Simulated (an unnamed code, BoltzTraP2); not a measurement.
# SrAlSiH: deformation potentials from strained cells

Aim: how do the band edges of SrAlSiH move and split under small strains? The cell was relaxed beforehand at this level; its volume lies 7.4 % under that of the starting entry.

Method: DFT LDA, scalar-relativistic, plane waves, PAW, in the unnamed code.

### Step 1. Set-up

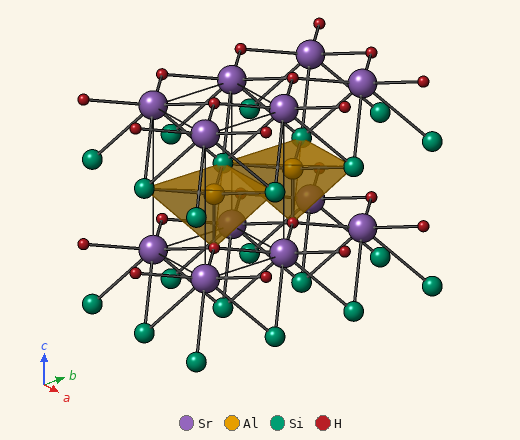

Start, viewed slightly off an axis; strontium purple, aluminium orange, silicon teal, hydrogen red. 1×2×1 cells are drawn. Some periodic images of atoms are drawn too.

### Step 2. Tighter thresholds

The runs that follow take small differences, which need a base closer to rest than an ordinary relaxation gives.

Input file input.yaml:

```yaml
crystal:
  lattice:
    - [4.1730425413, -2.848e-07, 0.0]
    - [-2.086521024, 3.6139609943, 0.0]
    - [0.0, 0.0, 4.7242032406]
  atoms:
    - { symbol: Sr, position: [0.0, 0.0, 0.0066714145] }
    - { symbol: Al, position: [0.6666666667, 0.3333333333, 0.4663002814] }
    - { symbol: Si, position: [0.3333333333, 0.6666666667, 0.5552983907] }
    - { symbol: H, position: [0.6666666667, 0.3333333333, 0.0947299134] }
kpoints:
  mp_grid: { grid: [12, 12, 8] }
hamiltonian:
  xc: lda
scf:
  occupations: { method: fixed }
output:
  forces: true
  stress: true
  eigenvalues: true
relax:
  adjacent_minimum: "off"
  f_tol: 0.001
  max_steps: 60
  cell: { stress_tol: 0.01 }
```

Started as:

```bash
> dft run input.yaml --threads 2 --pin off --max-ram 5120MiB --backend cpu --events-out ev --progress --plain --runs-dir out
```

Numbers of over 12 decimals in the logs are rounded to 6 here.

The log of the run:

```text
Engine: dft, x86_64-unknown-linux-gnu
Pseudopotentials: kind: paw
Pseudopotential: Sr, paw, valence charge 10, recommended cutoff 420 eV (normal), Sr.paw
Pseudopotential: Al, paw, valence charge 3, recommended cutoff 420 eV (normal), Al.paw
Pseudopotential: Si, paw, valence charge 4, recommended cutoff 420 eV (normal), Si.paw
[...]
cell:  # Å, volume = 71.1938 Å³
    - [4.172900, -2.8479370294337895e-7, 1.1029423842126774e-19]
    - [-2.086450, 3.613837, 0]
    - [1.2486151123127196e-19, 0, 4.721020]
  atoms:
    - { symbol: Sr, position: [-3.2384437035856705e-17, -1.850371707623995e-17, 0.0067414] }
    - { symbol: Al, position: [0.666667, 0.333333, 0.466417] }
    - { symbol: Si, position: [0.333333, 0.666667, 0.555158] }
    - { symbol: H, position: [0.666667, 0.333333, 0.094683] }
[key lines of the parts left out:]
SCF converged after 6 iterations
Free energy (F): -4583.463564 eV
Fermi energy:    7.450112 eV
P = ⅓ Tr σ = -0.0004 GPa (-0.004 kbar)
```

It took 25 s on 2 threads of Intel Xeon 6975P-C (Granite Rapids), shared host; peak memory 0.52 GiB; 48 s of CPU time.

Little changed from the start: no atom moved by 0.005 Å and no cell edge by 0.1 %.

This step gave:

* free energy: -4583.4636 eV
* pressure: -4.49e-4 GPa
* energy per atom: -1145.8659 eV
* volume per atom: 17.80 Å³
* VBM k: 0, 0, -0.5
* CBM k: 0, -0.5, 0.125
* gap on the ground-state mesh: 0.4259 eV
* direct gap on the ground-state mesh: 1.352 eV

### Step 3. Curvature at the band edges

Central differences along 13 directions give the curvature at each extremum. Two step lengths are used, which the caption names.

Input file input.yaml:

```yaml
crystal:
  lattice:
    - [4.1728998136, -2.848e-07, 0.0]
    - [-2.0864496602, 3.6138373884, 0.0]
    - [0.0, 0.0, 4.7210204327]
  atoms:
    - { symbol: Sr, position: [0.0, 0.0, 0.0067414022] }
    - { symbol: Al, position: [0.6666666667, 0.3333333333, 0.4664169619] }
    - { symbol: Si, position: [0.3333333333, 0.6666666667, 0.5551582441] }
    - { symbol: H, position: [0.6666666667, 0.3333333333, 0.0946833918] }
kpoints:
  mp_grid: { grid: [12, 12, 8] }
hamiltonian:
  xc: lda
scf:
  occupations: { method: gaussian, width: 0.01 }
  n_extra_bands: 10
output:
  eigenvalues: true
  eigenstates:
    kpoints:
      - [0.0, 0.454173521, 0.188960025]
      - [0.005313101, 0.451516971, 0.188960025]
      - [0.0, 0.458774802, 0.188960025]
      - [0.0, 0.454173521, 0.194971015]
      - [0.00375693, 0.455548653, 0.188960025]
      - [0.00375693, 0.44904146, 0.188960025]
      - [0.00375693, 0.452295057, 0.193210436]
      - [0.00375693, 0.452295057, 0.184709613]
      [... 204 more points cut here ...]
checkpoint:
  read: start.run
  write: ck
  compress: false
  write_wavefunctions: false
  write_every: 100000
```

The log of the run:

```text
[...]
Crystal: 4 atoms, lattice volume = 71.194 Å³
Basis set: ecut = 420 eV, 1389 PW (Γ)
Bands: 19, of which v1, the nominal top of the filled ones, is band 9 counted from 1 (8 counted from 0)
Symmetry: 6 space group operations
[...]
k-points: 131 of 1152 (time reversal used)
[...]
--- Band table (eV; the first three rows and the last of 131) ---
  k-point 0: bands = [... 5 lower, 3.0386, 5.9797, 6.4577, 6.4577, 8.7610, 10.2026, 10.2026, 11.7566, ... 6 higher]
  k-point 1: bands = [... 5 lower, 2.7467, 6.2208, 6.5139, 6.5139, 8.8899, 9.8401, 9.8401, 11.5474, ... 6 higher]
  k-point 2: bands = [... 5 lower, 2.1204, 6.6641, 6.6641, 6.7277, 9.2289, 9.3229, 9.3229, 10.7820, ... 6 higher]
  k-point 130: bands = [... 5 lower, 1.2113, 3.3492, 4.3136, 6.0559, 9.5048, 11.7002, 12.2855, 12.6683, ... 6 higher]
[key lines of the parts left out:]
SCF converged after 3 iterations
Free energy (F): -4583.463564 eV
Fermi energy:    7.662857 eV
```

Wall time 8.6 s (2 threads); peak memory 0.52 GiB.

This step gave:

| Item | Value |
| --- | --- |
| gap | 0.3615 eV |
| least direct gap at the extrema | 1.381 eV |

Principal masses from central differences at 0.008 and 0.03 1/Å; none where several bands meet, where no mass tensor could be fitted or where the gap at the point is too small for a parabola. Band extrema:

| band | point | k1 | k2 | k3 | valleys in the zone | degeneracy | E - E_VBM (eV) | direct gap there (eV) | m1 (m_e) | m2 (m_e) | m3 (m_e) | DOS mass of one valley (m_e) | conductivity mass (m_e) | non-parabolicity (1/eV) |
| --- | --- | --- | --- | --- | --- | --- | --- | --- | --- | --- | --- | --- | --- | --- |
| conduction | (0,0.45,0.19) | 0 | 0.4542 | 0.189 | 6 | 1 | 0.3615 | 1.381 | 0.122 | 0.376 | 0.606 | 0.303 | 0.24 | - |
| conduction | K | 0.3333 | 0.3333 | 0 | 2 | 1 | 0.7316 | 1.59 | 0.194 | 0.945 | 0.945 | 0.557 | 0.412 | - |
| conduction | Γ | 0 | 0 | 0 | 1 | 1 | 1.311 | 2.303 | 0.153 | 0.153 | 0.8 | 0.266 | 0.21 | - |
| valence | A | 0 | 0 | -0.5 | 1 | 1 | 0 | 1.425 | 0.388 | 0.388 | 0.413 | 0.396 | 0.396 | - |

The refined gap is 0.361 eV, 64 meV under the value on the ground-state mesh, which misses an extremum.

### Step 4. Strained cell: uniform, +0.5 %

Uniform scaling of the cell gives the volume potentials and the stiffness against it.

The cell differs from the one that the last finished run ended in (a 4.173 → 4.194 Å, b 4.173 → 4.194 Å, c 4.721 → 4.745 Å).

Input file input.yaml:

```yaml
crystal:
  lattice:
    - [4.1937643127, -2.862e-07, 0.0]
    - [-2.0968819085, 3.6319065754, 0.0]
    - [0.0, 0.0, 4.7446255349]
  atoms:
    - { symbol: Sr, position: [0.0, 0.0, 0.0067414022] }
    - { symbol: Al, position: [0.6666666667, 0.3333333333, 0.4664169619] }
    - { symbol: Si, position: [0.3333333333, 0.6666666667, 0.5551582441] }
    - { symbol: H, position: [0.6666666667, 0.3333333333, 0.0946833918] }
kpoints:
  mp_grid: { grid: [9, 9, 6] }
hamiltonian:
  xc: lda
scf:
  occupations: { method: gaussian, width: 0.01 }
  n_extra_bands: 7
output:
  forces: true
  stress: true
  eigenvalues: true
  eigenstates:
    kpoints:
      - [-0.454173521, 0.454173521, -0.188960025]
      - [0.0, -0.454173521, -0.188960025]
      - [-0.454173521, 0.0, 0.188960025]
      - [0.333333333, 0.333333333, 0.0]
      - [0.0, 0.0, 0.5]
  write_potential: true
  volumetric_format: npy
relax:
  adjacent_minimum: "off"
  f_tol: 0.002
  max_steps: 30
```

The log of the run:

```text
[...]
k-point 61: bands = [... 5 lower, 1.0860, 3.2317, 4.1901, 5.9214, 9.3279, 11.4942, 12.0727, 12.4747, ... 3 higher]
--- Relaxed structure (5 steps of the walk, 4 accepted, 0 SCFs on fresh bases) ---
  F+E_penalty+E_count = -4583.46001588 eV   max|allowed force component| = 2.982e-4 eV/Å
  atoms:
[...]
- { symbol: Al, position: [0.666667, 0.333333, 0.466058] }
    - { symbol: Si, position: [0.333333, 0.666667, 0.554795] }
    - { symbol: H, position: [0.666667, 0.333333, 0.095949] }
[key lines of the parts left out:]
SCF converged after 4 iterations
Free energy (F): -4583.460016 eV
Fermi energy:    7.480456 eV
P = ⅓ Tr σ = -0.9458 GPa (-9.458 kbar)
```

It took 9.8 s on 2 threads; peak memory 0.46 GiB; 19 s of CPU time.

The steps of the relaxation:

| step | energy less that of the first step (eV) | largest force component (eV/Å) |
| --- | --- | --- |
| 1 | 0.0000 | 0.0390 |
| 2 | -0.0001 | 0.0266 |
| 3 | 0.0000 | 0.0325 |
| 4 | -0.0002 | 0.0044 |
| 5 | -0.0002 | 0.0003 |

Relaxation step 3 was tried and not accepted.

Forces are held to the 6 operations that the run works with; a distortion that breaks them can't arise in this run.

Final coordinates:

```
Sr Al Si H
1.0
     4.19376    0.00000    0.00000
    -2.09688    3.63191    0.00000
     0.00000    0.00000    4.74463
Sr Al Si H
1 1 1 1
Direct
  0.00000 0.00000 0.00620
  0.66667 0.33333 0.46606
  0.33333 0.66667 0.55480
  0.66667 0.33333 0.09595
```

From the run's Fermi level; bands 1 to 9 are filled. Levels at the listed points:

| k1 | k2 | k3 | band 7 (eV) | band 8 (eV) | band 9 (eV) | band 10 (eV) | band 11 (eV) | band 12 (eV) |
| --- | --- | --- | --- | --- | --- | --- | --- | --- |
| -0.4542 | 0.4542 | -0.189 | -3.619 | -2.027 | -1.174 | 0.1761 | 2.057 | 3.066 |
| 0 | -0.4542 | -0.189 | -3.619 | -2.027 | -1.174 | 0.1761 | 2.057 | 3.066 |
| -0.4542 | 0 | 0.189 | -3.619 | -2.027 | -1.174 | 0.1761 | 2.057 | 3.066 |
| 0.3333 | 0.3333 | 0 | -4.133 | -2.792 | -1.013 | 0.5802 | 2.511 | 3.332 |
| 0 | 0 | 0.5 | -0.6969 | -0.6969 | -0.1864 | 1.251 | 1.251 | 1.792 |

The pressure is -0.95 GPa.

### Step 5. Strained cell: uniform, -0.5 %

The opposite sign, so that central differences cancel the even orders.

The cell differs from the one that the last finished run ended in (a 4.194 → 4.152 Å, b 4.194 → 4.152 Å, c 4.745 → 4.697 Å).

input.yaml: that of step 4 with these lines changed.

```diff
@@ -2,5 +2,5 @@
   lattice:
-    - [4.1937643127, -2.862e-07, 0.0]
-    - [-2.0968819085, 3.6319065754, 0.0]
-    - [0.0, 0.0, 4.7446255349]
+    - [4.1520353145, -2.834e-07, 0.0]
+    - [-2.0760174119, 3.5957682015, 0.0]
+    - [0.0, 0.0, 4.6974153306]
   atoms:
```

The log of the run:

```text
[...]
Crystal: 4 atoms, lattice volume = 70.131 Å³
Basis set: ecut = 420 eV, 1353 PW (Γ)
Bands: 16, of which v1, the nominal top of the filled ones, is band 9 counted from 1 (8 counted from 0)
Symmetry: 6 space group operations
[...]
k-points: 62 of 486 (time reversal used)
[...]
k-point 61: bands = [... 5 lower, 1.3388, 3.4701, 4.4403, 6.1936, 9.6852, 11.9103, 12.5014, 12.8651, ... 3 higher]
--- Relaxed structure (5 steps of the walk, 4 accepted, 0 SCFs on fresh bases) ---
  F+E_penalty+E_count = -4583.45994189 eV   max|allowed force component| = 7.967e-5 eV/Å
  atoms:
[...]
- { symbol: Al, position: [0.666667, 0.333333, 0.466823] }
    - { symbol: Si, position: [0.333333, 0.666667, 0.555401] }
    - { symbol: H, position: [0.666667, 0.333333, 0.093458] }
[key lines of the parts left out:]
SCF converged after 4 iterations
Free energy (F): -4583.459942 eV
Fermi energy:    7.794838 eV
P = ⅓ Tr σ = 1.0083 GPa (10.083 kbar)
```

Elapsed: 11 s, on 2 threads; peak memory 0.46 GiB.

Relaxation path:

| step | energy less that of the first step (eV) | largest force component (eV/Å) |
| --- | --- | --- |
| 1 | 0.0000 | 0.0397 |
| 2 | -0.0001 | 0.0317 |
| 3 | 0.0001 | 0.0426 |
| 4 | -0.0001 | 0.0026 |
| 5 | -0.0002 | 0.0001 |

Relaxation step 3 was tried and not accepted.

Forces are held to the 6 operations that the run works with; a distortion that breaks them can't arise in this run.

Final coordinates:

```
Sr Al Si H
1.0
     4.15204    0.00000    0.00000
    -2.07602    3.59577    0.00000
     0.00000    0.00000    4.69742
Sr Al Si H
1 1 1 1
Direct
  0.00000 0.00000 0.00732
  0.66667 0.33333 0.46682
  0.33333 0.66667 0.55540
  0.66667 0.33333 0.09346
```

From the run's Fermi level; bands 1 to 9 are filled. Levels at the listed points:

| k1 | k2 | k3 | band 7 (eV) | band 8 (eV) | band 9 (eV) | band 10 (eV) | band 11 (eV) | band 12 (eV) |
| --- | --- | --- | --- | --- | --- | --- | --- | --- |
| -0.4542 | 0.4542 | -0.189 | -3.677 | -2.075 | -1.238 | 0.1748 | 2.083 | 3.082 |
| 0 | -0.4542 | -0.189 | -3.677 | -2.075 | -1.238 | 0.1748 | 2.083 | 3.082 |
| -0.4542 | 0 | 0.189 | -3.677 | -2.075 | -1.238 | 0.1748 | 2.083 | 3.082 |
| 0.3333 | 0.3333 | 0 | -4.24 | -2.823 | -1.076 | 0.5095 | 2.516 | 3.341 |
| 0 | 0 | 0.5 | -0.7183 | -0.7183 | -0.1865 | 1.226 | 1.226 | 1.968 |

The pressure is 1.01 GPa.

### Step 6. Strained cell: along x, +0.5 %

A stretch along x gives the potentials and stresses for that axis.

The cell differs from the one that the last finished run ended in (a 4.152 → 4.194 Å, b 4.152 → 4.178 Å, c 4.697 → 4.721 Å).

input.yaml: that of step 5 with these lines changed.

```diff
@@ -2,5 +2,5 @@
   lattice:
-    - [4.1520353145, -2.834e-07, 0.0]
-    - [-2.0760174119, 3.5957682015, 0.0]
-    - [0.0, 0.0, 4.6974153306]
+    - [4.1937643127, -2.848e-07, 0.0]
+    - [-2.0968819085, 3.6138373884, 0.0]
+    - [0.0, 0.0, 4.7210204327]
   atoms:
```

The log of the run:

```text
[...]
--- Relaxed structure (5 steps of the walk, 4 accepted, 0 SCFs on fresh bases) ---
  F+E_penalty+E_count = -4583.46236453 eV   max|allowed force component| = 1.996e-3 eV/Å
  atoms:
    - { symbol: Sr, position: [0.00040925, 0.000818499, 0.00672391] }
    - { symbol: Al, position: [0.666654, 0.333308, 0.466633] }
    - { symbol: Si, position: [0.332955, 0.665910, 0.554849] }
    - { symbol: H, position: [0.666649, 0.333298, 0.094794] }
[key lines of the parts left out:]
SCF converged after 4 iterations
Free energy (F): -4583.462365 eV
Fermi energy:    7.576052 eV
P = ⅓ Tr σ = -0.3855 GPa (-3.855 kbar)
```

It took 23 s on 2 threads; peak memory 0.54 GiB; 45 s of CPU time.

Hardly anything moved in the relaxation; the energy changed by under 0.2 meV an atom.

From the run's Fermi level; bands 1 to 9 are filled. Levels at the listed points:

| k1 | k2 | k3 | band 7 (eV) | band 8 (eV) | band 9 (eV) | band 10 (eV) | band 11 (eV) | band 12 (eV) |
| --- | --- | --- | --- | --- | --- | --- | --- | --- |
| -0.4542 | 0.4542 | -0.189 | -3.625 | -2.027 | -1.184 | 0.1917 | 2.081 | 3.089 |
| 0 | -0.4542 | -0.189 | -3.621 | -2.068 | -1.182 | 0.159 | 2.087 | 3.063 |
| -0.4542 | 0 | 0.189 | -3.625 | -2.027 | -1.184 | 0.1917 | 2.081 | 3.089 |
| 0.3333 | 0.3333 | 0 | -4.162 | -2.781 | -1.017 | 0.5656 | 2.529 | 3.329 |
| 0 | 0 | 0.5 | -0.7183 | -0.6893 | -0.1728 | 1.225 | 1.251 | 1.843 |

### Step 7. Strained cell: along x, -0.5 %

The same strain reversed: the difference of the two runs gives the linear term.

The cell differs from the one that the last finished run ended in (a 4.194 → 4.152 Å, b 4.178 → 4.168 Å, γ 120.1 → 119.9°).

input.yaml: that of step 6 with these lines changed.

```diff
@@ -2,4 +2,4 @@
   lattice:
-    - [4.1937643127, -2.848e-07, 0.0]
-    - [-2.0968819085, 3.6138373884, 0.0]
+    - [4.1520353145, -2.848e-07, 0.0]
+    - [-2.0760174119, 3.6138373884, 0.0]
     - [0.0, 0.0, 4.7210204327]
```

The log of the run:

```text
[...]
Crystal: 4 atoms, lattice volume = 70.838 Å³
Basis set: ecut = 420 eV, 1377 PW (Γ)
Bands: 16, of which v1, the nominal top of the filled ones, is band 9 counted from 1 (8 counted from 0)
Symmetry: 2 space group operations
[...]
k-points: 140 of 486 (time reversal used)
[...]
--- Relaxed structure (5 steps of the walk, 4 accepted, 0 SCFs on fresh bases) ---
  F+E_penalty+E_count = -4583.46232954 eV   max|allowed force component| = 3.687e-4 eV/Å
  atoms:
    - { symbol: Sr, position: [-0.000373969, -0.000747939, 0.00678223] }
    - { symbol: Al, position: [0.666675, 0.333350, 0.466251] }
    - { symbol: Si, position: [0.333739, 0.667479, 0.555333] }
    - { symbol: H, position: [0.666626, 0.333253, 0.094634] }
[key lines of the parts left out:]
SCF converged after 4 iterations
Free energy (F): -4583.462330 eV
Fermi energy:    7.682118 eV
P = ⅓ Tr σ = 0.3953 GPa (3.953 kbar)
```

It took 20 s on 2 threads; peak memory 0.54 GiB.

Hardly anything moved in the relaxation; the energy changed by under 0.2 meV an atom.

From the run's Fermi level; bands 1 to 9 are filled. Levels at the listed points:

| k1 | k2 | k3 | band 7 (eV) | band 8 (eV) | band 9 (eV) | band 10 (eV) | band 11 (eV) | band 12 (eV) |
| --- | --- | --- | --- | --- | --- | --- | --- | --- |
| -0.4542 | 0.4542 | -0.189 | -3.656 | -2.061 | -1.212 | 0.174 | 2.073 | 3.073 |
| 0 | -0.4542 | -0.189 | -3.659 | -2.018 | -1.215 | 0.2062 | 2.068 | 3.099 |
| -0.4542 | 0 | 0.189 | -3.656 | -2.061 | -1.212 | 0.174 | 2.073 | 3.073 |
| 0.3333 | 0.3333 | 0 | -4.196 | -2.819 | -1.057 | 0.5398 | 2.514 | 3.358 |
| 0 | 0 | 0.5 | -0.7122 | -0.6808 | -0.1854 | 1.236 | 1.268 | 1.935 |

### Step 8. Strained cell: along z, +0.5 %

A stretch along z gives the potentials and stresses for that axis.

The cell differs from the one that the last finished run ended in (a 4.152 → 4.173 Å, c 4.721 → 4.745 Å; other edges change by under 0.2 %).

input.yaml: that of step 7 with these lines changed.

```diff
@@ -2,5 +2,5 @@
   lattice:
-    - [4.1520353145, -2.848e-07, 0.0]
-    - [-2.0760174119, 3.6138373884, 0.0]
-    - [0.0, 0.0, 4.7210204327]
+    - [4.1728998136, -2.848e-07, 0.0]
+    - [-2.0864496602, 3.6138373884, 0.0]
+    - [0.0, 0.0, 4.7446255349]
   atoms:
```

The log of the run:

```text
[...]
Crystal: 4 atoms, lattice volume = 71.550 Å³
Basis set: ecut = 420 eV, 1389 PW (Γ)
Bands: 16, of which v1, the nominal top of the filled ones, is band 9 counted from 1 (8 counted from 0)
Symmetry: 6 space group operations
[...]
k-points: 62 of 486 (time reversal used)
[...]
k-point 61: bands = [... 5 lower, 1.1663, 3.3189, 4.2663, 6.0130, 9.4372, 11.6384, 12.2507, 12.5613, ... 3 higher]
--- Relaxed structure (5 steps of the walk, 4 accepted, 0 SCFs on fresh bases) ---
  F+E_penalty+E_count = -4583.46287201 eV   max|allowed force component| = 1.524e-3 eV/Å
  atoms:
[...]
- { symbol: Al, position: [0.666667, 0.333333, 0.465719] }
    - { symbol: Si, position: [0.333333, 0.666667, 0.555281] }
    - { symbol: H, position: [0.666667, 0.333333, 0.095774] }
[key lines of the parts left out:]
SCF converged after 2 iterations
Free energy (F): -4583.462872 eV
Fermi energy:    7.580795 eV
P = ⅓ Tr σ = -0.1958 GPa (-1.958 kbar)
```

It took 9.7 s on 2 threads; peak memory 0.46 GiB; 19 s of CPU time.

From the run's Fermi level; bands 1 to 9 are filled. Levels at the listed points:

| k1 | k2 | k3 | band 7 (eV) | band 8 (eV) | band 9 (eV) | band 10 (eV) | band 11 (eV) | band 12 (eV) |
| --- | --- | --- | --- | --- | --- | --- | --- | --- |
| -0.4542 | 0.4542 | -0.189 | -3.647 | -2.028 | -1.199 | 0.1846 | 2.05 | 3.072 |
| 0 | -0.4542 | -0.189 | -3.647 | -2.028 | -1.199 | 0.1846 | 2.05 | 3.072 |
| -0.4542 | 0 | 0.189 | -3.647 | -2.028 | -1.199 | 0.1846 | 2.05 | 3.072 |
| 0.3333 | 0.3333 | 0 | -4.163 | -2.824 | -1.048 | 0.5592 | 2.501 | 3.365 |
| 0 | 0 | 0.5 | -0.6853 | -0.6853 | -0.1936 | 1.269 | 1.269 | 1.888 |

(Part 1 of 2 ends here.)

[Launcher and loader lines and one remark on files are left out of these logs.]

[Logs are printed without paths, hosts, clocks, repeated set-up lines and the standing remarks that a program may print on its own settings, such as how far it seeks lower states.]

[Hosts, paths, dates, database ids (printed as entryN), source tags and the programs' standing remarks are cut or masked in the printed files.]
